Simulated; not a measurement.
# Lattice dynamics of LiAl3 (Pm-3m)

Aim: the phonons of LiAl3 (Pm-3m) at a cell relaxed beforehand at this level. After the zone centre comes a 4×4×4 q mesh on a 12×12×12 k mesh.

Calculated with an electronic-structure code; DFT PBEsol, scalar-relativistic, plane waves, PAW; PAW set soft_1.

## (1) Starting point

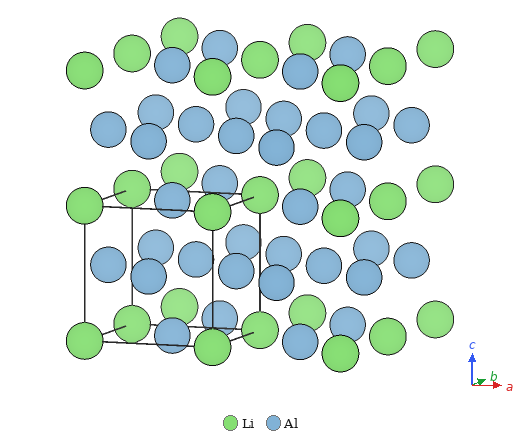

The starting structure, seen slightly off an axis (lithium green, aluminium light blue). 2×2×2 cells are drawn. Some periodic images of atoms are drawn too.

## (2) Zone-centre response

The cell comes from relaxations at this level that are not shown. The zone centre comes first: it holds the modes that light can see, as far as symmetry allows. No field response is asked, since the mesh shows no gap.

File input.yaml:

```yaml
crystal:
  lattice:
    - [4.0002490063, 0.0, 0.0]
    - [0.0, 4.0002490063, 0.0]
    - [0.0, 0.0, 4.0002490063]
  atoms:
    - { symbol: Li, position: [0.0, 0.0, 0.0] }
    - { symbol: Al, position: [0.5, 0.5, 0.0] }
    - { symbol: Al, position: [0.5, 0.0, 0.5] }
    - { symbol: Al, position: [0.0, 0.5, 0.5] }
kpoints:
  mp_grid: { grid: [12, 12, 12] }
hamiltonian:
  xc: pbesol
  pseudopotentials: { kind: paw, paw: { folder: soft_1 }, xc_functional: pbe }
scf:
  occupations: { method: methfessel_paxton, width: 0.2 }
output:
  eigenvalues: true
phonons:
  method: dfpt
```

On the command line:

```console
$ dft run input.yaml --threads 4 --pin off --max-ram 10240MiB --backend cpu --events-out ev --progress --plain --runs-dir out
```

Numbers of over 12 decimals in the logs are rounded to 6 here.

The program printed:

```text
zone centre: on kpoints.mp_grid the ground state, and the responses unless they are solved on pairs of k-points, stand on 343 of the mesh's 1728 k-points, reduced under 8 symmetry operations, with k and −k counted as one. Each operation leaves every solved displacement unchanged or reverses it
Engine: dft, aarch64-unknown-linux-gnu
Pseudopotentials: kind: paw
Pseudopotential: Li, paw, valence charge 3, recommended cutoff 420 eV (normal), soft_1/Li.paw
Pseudopotential: Al, paw, valence charge 3, recommended cutoff 420 eV (normal), soft_1/Al.paw
Functional definition: PBEsol
  exchange = pbesol_x
  correlation = pbesol_c
Crystal: 4 atoms, lattice volume = 64.012 Å³
Basis set: ecut = 420 eV, 1237 PW (Γ), exchange–correlation on 54×54×54 points (8 copies of the dense FFT grid, shifted against one another)
Bands: 10, of which v1, the nominal top of the filled ones, is band 6 counted from 1 (5 counted from 0)
Symmetry: 48 space group operations
k-points: 343 of 1728 (irreducible under 8 space group operations)
Non-local potential: Li, projectors of the file, l = 0: 3, l = 1: 2, l = 2: 1
Non-local potential: Al, projectors of the file, l = 0: 2, l = 1: 2, l = 2: 1
PAW form: soft (Blöchl's): semilocal exchange-correlation on the pseudo side does not see the compensation charge
PAW frozen core: Al, regenerated for the run's functional, and the local potential with it (the file was generated under x = pbe(κ = 0.804, μ = 0.219515), c = pbe(β = 0.066725))
PAW one-centre angular grid: Li, 110 points (default); XC on 64 Gauss nodes
PAW one-centre angular grid: Al, 110 points (default); XC on 64 Gauss nodes
Initial density: superposition of atomic densities (chi_scale 0.1, normalization cell, long waves kept (reshape's long-wave potential 0.00 eV rms))
Initial wavefunctions: pseudopotential atomic-orbital guess
Functional: x = pbesol(κ = 0.804, μ = 0.123457), c = pbesol(β = 0.046)
SCF iter   1: F=—  HF=-1777.188951 eV  |F-HF|=—  |Δ(HF+E_count)|=         —  Δρ=2.06e-2  dr2=3.50e-1  ethr=3.10e-3  ⟨swp⟩=5.4  Hψ=24634  notcnv=0
preconditioner: auto → none  [metal: Δε(μ)=0.006 eV  Ē_g=6.679 eV  σ=0.200 eV  W_gap=0.03  n_scr=6 (ndim 8)  ℏωp=14.7 eV  f_vac=0.000  D(μ)=1.63/eV (n_scr^D=6)  sad-step TF]
SCF iter   2: F=—  HF=-1777.078745 eV  |F-HF|=—  |Δ(HF+E_count)|=   1.10e-1  S|Δr|=    0.00e0  Δρ=1.35e-2  dr2=1.50e-1  ethr=2.92e-3  ⟨swp⟩=1.0  Hψ=6175  notcnv=0
SCF iter   3: F=—  HF=-1776.996207 eV  |F-HF|=—  |Δ(HF+E_count)|=   8.25e-2  S|Δr|=    0.00e0  Δρ=5.45e-4  dr2=2.37e-4  ethr=1.25e-3  ⟨swp⟩=2.3  Hψ=5213  notcnv=0  defer=3
SCF iter   4: F=—  HF=-1776.996315 eV  |F-HF|=—  |Δ(HF+E_count)|=   1.08e-4  S|Δr|=    0.00e0  Δρ=2.90e-4  dr2=1.62e-4  ethr=1.98e-6  ⟨swp⟩=2.0  Hψ=5519  notcnv=0  defer=3
SCF iter   5: F=—  HF=-1776.996256 eV  |F-HF|=—  |Δ(HF+E_count)|=   5.86e-5  S|Δr|=    0.00e0  Δρ=4.99e-5  dr2=1.02e-6  ethr=1.35e-6  ⟨swp⟩=2.2  Hψ=4998  notcnv=0  defer=3
SCF iter   6: F=—  HF=-1776.996258 eV  |F-HF|=—  |Δ(HF+E_count)|=   1.15e-6  S|Δr|=    0.00e0  Δρ=5.17e-6  dr2=3.82e-8  ethr=8.53e-9  ⟨swp⟩=2.5  Hψ=5489  notcnv=0  defer=10
SCF iter   7: F=—  HF=-1776.996258 eV  |F-HF|=—  |Δ(HF+E_count)|=   1.11e-8  S|Δr|=    0.00e0  Δρ=6.04e-7  dr2=3.99e-10  ethr=3.18e-10  ⟨swp⟩=2.5  Hψ=5460  notcnv=0  defer=10
SCF iter   8: F=-1776.996258 eV  HF=-1776.996258 eV  |F-HF|=1.14e-12  |Δ(HF+E_count)|=  1.55e-10  S|Δr|=    0.00e0  Δρ=5.37e-8  dr2=3.41e-12  ethr=1.00e-12  ⟨swp⟩=3.4  Hψ=14812  notcnv=0
SCF 1 converged in 8 iterations: F = -1776.996258 eV  dr2 = 3.41e-12
  greatest PAW one-centre occupation: 1.000 electrons in one spin orbital (limit 2), on the Li atom at site 0 (counted from 0), in its partial waves of l = 0
DFPT response loops at Γ: preconditioner auto → Kerker (q_TF=auto, 2.064 Å⁻¹) (partly filled bands, converged f_vac=0.000); β = 1.00, the filter's whole step (`scf.mixing.beta` (0.50) is not read by the response loops under this deck's `scf.mixing.preconditioner`; to damp them name `kerker` or `kerker_dos`, under which they read `scf.mixing.beta`, and type it under 1.00, their step now; both keys bind the ground state too); Broyden in place of MSR1
SCF converged after 8 iterations
Stability not checked: this state was not tested for a lower state beside it, because cold or Methfessel-Paxton smearing, or corrected tetrahedra, fill the levels in a way that the test cannot read (fill_not_monotonic; see scf.lower_state_search)
Free energy (F): -1776.996258 eV
Harris-Foulkes:  -1776.996258 eV  (|F-HF|=1.14e-12)
Internal energy: -1776.994847 eV  (E = F + TS)
E sigma→0 (E₀):  -1776.995905 eV
Entropy (-TS):   -0.001411 eV (-0.353 meV/atom)
Fermi energy:    6.537875 eV
--- Per-component energies (eV) ---
  E_band       = -53.090969
  E_kinetic    = 83.194820
  E_local      = -100.375796  (includes V_loc(G=0)·N_el)
  E_nonlocal   = 11.435364
  E_hartree    = 39.256497
  E_xc         = -120.460447
  E_vxc        = -98.751268  (∫ρ·V_xc dr)
  E_paw        = -1393.029709  (= ΣΔE_a)
  E_vpaw       = -27.107337  (= ΣTr[D̂ρ^β])
  E_aug_tail   = 0.000261  (compensation charges beyond the density's cutoff)
  E_ewald      = -297.073255
  E_core_change = 0.057417  (= ΣΔE_core)
  E_smearing   = -0.001411  (= −TS)
  E_closure    = 0.000000  (closes the sum)
  Σ components = -1776.996258   (vs F -1776.996258, Δ=0.00e0)
--- Band table (eV; the first three rows and the last of 343) ---
  k-point 0: bands = ["-38.9399", "-3.4573", "4.5639", "4.5639", "4.5639", "5.8385", "5.8385", "7.8053", "12.8795", "12.8795"]
  k-point 1: bands = ["-38.9398", "-3.3990", "3.7928", "4.6220", "4.6220", "5.9013", "6.5009", "8.0507", "11.7807", "11.7807"]
  k-point 2: bands = ["-38.9398", "-3.2253", "2.6682", "4.7960", "4.7960", "6.0892", "7.0781", "9.0038", "10.5641", "10.5641"]
  k-point 342: bands = ["-38.9389", "2.0357", "2.7055", "2.7055", "2.7055", "3.1636", "3.1636", "3.1636", "7.5290", "18.4302"]
--- Phonons (Γ-DFPT): 3 representative perturbations + reference, on 343 of 1728 k-points (Σ response iterations 9) ---
  k mesh reduced under 8 symmetry operations, with k and −k counted as one. Each operation leaves every solved displacement unchanged or reverses it
  ASR residual: 1.252e-5 → 0.000e0 eV/Å²; symmetrization residual: 7.036e-7 eV/Å²
  ASR residual per site (eV/Å²): 1.16e-5 1.25e-5 1.25e-5 1.25e-5
  Γ frequencies (cm⁻¹): 0.00 0.00 0.00 216.75 216.75 216.75 265.20 265.20 265.20 367.73 367.73 367.73
  non-analytic LO–TO correction: not included (Born effective charges unavailable; polar crystals: no LO–TO splitting at Γ)
```

Wall time 19 s (4 threads of Arm Neoverse V1, shared host); peak memory 0.97 GiB.

The column dr2 measures how far the density is from self-consistency, as an energy; F and HF (Harris–Foulkes) agree once it is small.

Numbers from this step:

```yaml
volume_per_atom: 16.00 Å³
gap_on_the_k_mesh: 0 eV
sum_rule_residual_before_enforcement: 1.25e-5 eV/Å²
point_group: m-3m
highest_optical_mode_at_the_zone_centre_no_lo_to_term: 367.7 cm⁻¹
lowest_optical_zone_centre_mode: 216.8 cm⁻¹
```

Patterns of degenerate modes are one choice out of their space. Modes at Γ, with each element's share of the kinetic energy:

```csv
mode,frequency (cm⁻¹),symmetry,Li %,Al %
1,0.0,acoustic,8,92
2,0.0,acoustic,8,92
3,0.0,acoustic,8,92
4,216.8,T2u,0,100
5,216.8,T2u,0,100
6,216.8,T2u,0,100
7,265.2,T1u,11,89
8,265.2,T1u,11,89
9,265.2,T1u,11,89
10,367.7,T1u,81,19
11,367.7,T1u,81,19
12,367.7,T1u,81,19
```

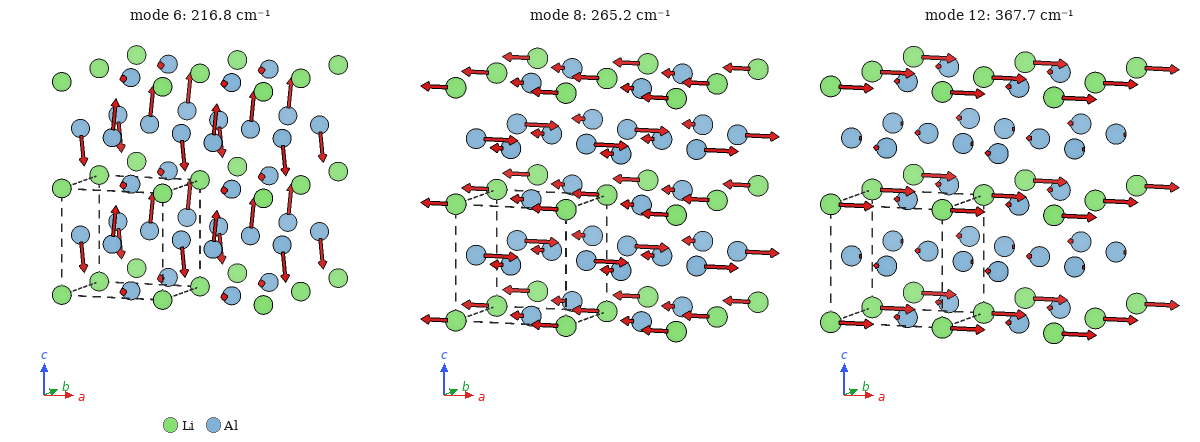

Displacement patterns of modes 6, 8 and 12 at Γ; arrows are exaggerated. 2×2×2 cells are drawn. Some periodic images of atoms are drawn too.

Before it was imposed, the acoustic sum rule was missed by 1.3e-5 eV/Å². Small misses are needed for a sound result but don't prove that mesh and cutoff are converged. The lowest optical mode is real, 217 cm⁻¹.

## (3) The dispersion

Stability and thermal properties need the whole zone. Linear response on a 4×4×4 q mesh gives force constants as far as a supercell of that size would.

input.yaml, as its differences from that of step 2:

```diff
@@ -21 +21,8 @@
   method: dfpt
+  qmesh: [4, 4, 4]
+  temperatures: { t_max: 1000, t_step: 50 }
+  qpath:
+    path:
+      - [[0.0, 0.0, 0.0], [0.0, 0.5, 0.0], [0.5, 0.5, 0.0], [0.0, 0.0, 0.0], [0.5, 0.5, 0.5], [0.0, 0.5, 0.0]]
+      - [[0.5, 0.5, 0.5], [0.5, 0.5, 0.0]]
+    npoints: 10
```

The program printed:

```text
[...]
Crystal: 4 atoms, lattice volume = 64.012 Å³
Basis set: ecut = 420 eV, 1237 PW (Γ), exchange–correlation on 54×54×54 points (8 copies of the dense FFT grid, shifted against one another)
Bands: 10, of which v1, the nominal top of the filled ones, is band 6 counted from 1 (5 counted from 0)
Symmetry: 48 space group operations
k-points: 84 of 1728
[...]
SCF iter   1: F=—  HF=-1777.188957 eV  |F-HF|=—  |Δ(HF+E_count)|=         —  Δρ=2.06e-2  dr2=3.50e-1  ethr=3.10e-3  ⟨swp⟩=5.5  Hψ=6066  notcnv=0
[...]
SCF iter   8: F=-1776.996258 eV  HF=-1776.996258 eV  |F-HF|=1.14e-12  |Δ(HF+E_count)|=  1.33e-10  S|Δr|=    0.00e0  Δρ=4.93e-8  dr2=2.66e-12  ethr=1.00e-12  ⟨swp⟩=5.5  Hψ=3516  notcnv=0
SCF 1 converged in 8 iterations: F = -1776.996258 eV  dr2 = 2.66e-12
[...]
iter 1 solved again at ethr=4.09e-8 eV; its pass at ethr=3.10e-3 eV (dr2=4.91e-6 eV) is discarded
SCF iter   1: F=—  HF=-1776.996258 eV  |F-HF|=—  |Δ(HF+E_count)|=         —  Δρ=1.06e-7  dr2=1.27e-11  ethr=4.09e-8  ⟨swp⟩=2.8  Hψ=8610  notcnv=0
eigensolver tolerance schedule: the retry pair's looser diagonalisation over-reported the residual by 386589.05 of it (diagonalisation noise at an unbounded share of the residual, at the tolerance the schedule requests for it); recorded, not acted on — ethr = c·dr2/N_el stays at c = 1.0e-1
[...]
SCF iter   2: F=—  HF=-1776.996258 eV  |F-HF|=—  |Δ(HF+E_count)|=   7.20e-8  S|Δr|=    0.00e0  Δρ=5.65e-8  dr2=4.24e-12  ethr=1.00e-12  ⟨swp⟩=2.2  Hψ=3960  notcnv=0
SCF iter   3: F=-1776.996258 eV  HF=-1776.996258 eV  |F-HF|=2.27e-13  |Δ(HF+E_count)|=  1.59e-12  S|Δr|=    0.00e0  Δρ=2.90e-8  dr2=7.65e-13  ethr=1.00e-12  ⟨swp⟩=1.0  Hψ=2016  notcnv=0
SCF 2 converged in 3 iterations: F = -1776.996258 eV  dr2 = 7.65e-13
phonons: the bands overlap, so this run is a metal and interpolates without the dipole-dipole term. If the crystal is really an insulator or semiconductor, its LO-TO splitting is missing
NSCF: frozen V_eff on 84 k-points
[...]
DFPT response loops at q = (0, 0, 0) (fractional): preconditioner auto → Kerker (q_TF=auto, 2.064 Å⁻¹) (partly filled bands, converged f_vac=0.000); β = 1.00, the filter's whole step (`scf.mixing.beta` (0.50) is not read by the response loops under this deck's `scf.mixing.preconditioner`; to damp them name `kerker` or `kerker_dos`, under which they read `scf.mixing.beta`, and type it under 1.00, their step now; both keys bind the ground state too); Broyden in place of MSR1
[...]
SCF converged after 8 iterations
[...]
Free energy (F): -1776.996258 eV
[...]
Internal energy: -1776.994847 eV  (E = F + TS)
E sigma→0 (E₀):  -1776.995905 eV
Entropy (-TS):   -0.001411 eV (-0.353 meV/atom)
Fermi energy:    6.537875 eV
[...]
--- Band table (eV; the first three rows and the last of 84) ---
[...]
--- Phonons (Γ-DFPT): 3 representative perturbations + reference (Σ response iterations 9) ---
  ASR residual: 1.274e-5 → 0.000e0 eV/Å²; symmetrization residual: 4.377e-7 eV/Å²
  ASR residual per site (eV/Å²): 1.27e-5 1.10e-5 1.10e-5 1.10e-5
[...]
--- Phonons (arbitrary-q DFPT): 10 irreducible q on the 4×4×4 mesh ---
  q = [0.0000, 0.0000, 0.0000] (star 1, of the zone-centre solve; hermiticity 1.77e-7, symmetrization 5.72e-14): -0.00 -0.00 -0.00 216.75 216.75 216.75 265.20 265.20 265.20 367.73 367.73 367.73
  q = [0.0000, 0.0000, 0.2500] (star 6, 7 solved perturbations in 3612 linear systems a pass and spin channel, the states on 588 of 1728 k-point pairs; hermiticity 2.13e-7, symmetrization 3.50e-14): 84.91 84.91 137.66 209.35 209.35 210.76 255.64 265.99 265.99 353.34 361.25 361.25
[...]
q = [0.0000, 0.2500, -0.5000] (star 12, 12 solved perturbations on 588 of 1728 k-point pairs; hermiticity 2.14e-7, symmetrization 2.06e-14): 152.78 158.51 169.51 197.00 201.15 211.33 247.21 255.54 281.69 341.47 343.66 352.09
[...]
sum rule: each row above includes the acoustic sum rule's correction from the zone centre's row sums; it moved no ω² by more than (0.71 cm⁻¹)²
  mesh force constants: q→R imaginary residual 1.15e-18; ASR residual 1.274e-5 → 0.000e0 eV/Å²; symmetrization residual 7.105e-15 eV/Å²
  interpolated dispersion: 62 rows × 12 modes
  density of states and harmonic sums: on the 16×16×16 q-mesh, interpolated from the force constants of a 4×4×4 supercell (no non-analytic term)
  largest difference from the sums on the solved wave vectors: F 1.19e-2 eV, S 1.58e-5 and C_V 3.98e-6 eV/K
  zero-point energy: 0.178299 eV/cell   skipped modes (ω ≤ 0): 3   left out of the sums: 6.10e-5 of the cell's modes: C_V's classical limit lies that fraction below 3 k_B per atom; for a crystal, a wire or a layer, F and S can be off by more, and a phonons.interpolated_qmesh denser along its periods is the remedy for the sampling
```

Elapsed: 8.1 min, on 4 threads; peak memory 2.4 GiB; 32 min of CPU time.

This step gave:

* sum-rule residual before enforcement: 1.27e-5 eV/Å²
* lowest frequency on the path: 0 cm⁻¹
* highest frequency on the path or at a solved wavevector: 377.5 cm⁻¹
* mean frequency: 239.7 cm⁻¹
* Debye temperature (second moment): 469 K
* logarithmic mean frequency: 225.5 cm⁻¹
* lowest mode on the q mesh (acoustic modes at Γ apart): 84.91 cm⁻¹
* zero-point energy per atom: 44.57 meV
* heat capacity at 300 K: 22.18 J/(mol atoms K)
* vibrational entropy at 300 K: 24.44 J/(mol atoms K)

Frequencies (cm⁻¹) solved at each irreducible wavevector; negative means imaginary. Frequencies by wavevector, by row:

```csv
q in reciprocal lattice units,star,mode 1,mode 2,mode 3,mode 4,mode 10,mode 11,mode 12
0 0 0,1,0,0,0,216.8,367.7,367.7,367.7
0 0 0.25,6,84.9,84.9,137.7,209.3,353.3,361.2,361.2
0 0 -0.5,3,144.2,144.2,178.3,178.3,333.8,352.3,352.3
0 0.25 0.25,12,104.3,124.9,184.2,191.4,343,353.2,359.4
0 0.25 -0.5,12,152.8,158.5,169.5,197,341.5,343.7,352.1
0 -0.5 -0.5,3,146.1,169.1,177.8,177.8,328.9,349,349
0.25 0.25 0.25,8,124,124,180.4,215,327.8,363.1,363.1
0.25 0.25 -0.5,12,153.9,161.7,166.4,174.5,344,358.7,366.6
0.25 -0.5 -0.5,6,149.1,163.2,167.4,167.4,357.9,364.5,364.5
-0.5 -0.5 -0.5,1,151.6,151.6,151.6,164.8,377.5,377.5,377.5
```

Interpolated from a 4×4×4 q mesh. Phonon branches along the path, in cm⁻¹:

```csv
point,branch 1,branch 2,branch 3,branch 4,branch 9,branch 10,branch 11,branch 12
Γ,0,0,0,217,265,368,368,368
X,144,144,178,178,274,334,352,352
M,146,169,178,178,295,329,349,349
Γ,0,0,0,217,265,368,368,368
R,152,152,152,165,345,378,378,378
X,144,144,178,178,274,334,352,352
jump to R,152,152,152,165,345,378,378,378
M,146,169,178,178,295,329,349,349
```

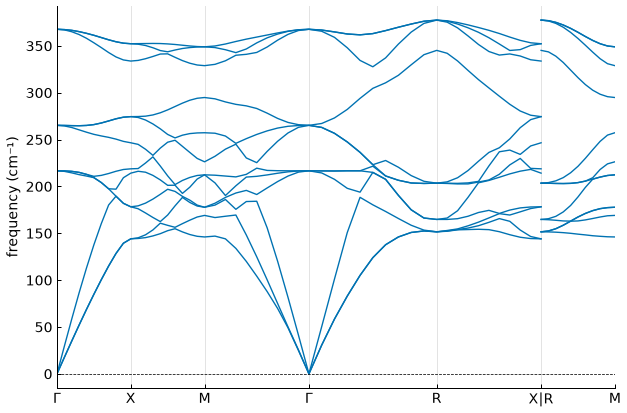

Phonon branches along the path.

[end of part 1 of 2]

[Logs are printed without paths, hosts, clocks, repeated set-up lines and the standing remarks that a program may print on its own settings, such as how far it seeks lower states.]

[Hosts, paths, dates, database ids (printed as entryN), source tags and the programs' standing remarks are cut or masked in the printed files.]
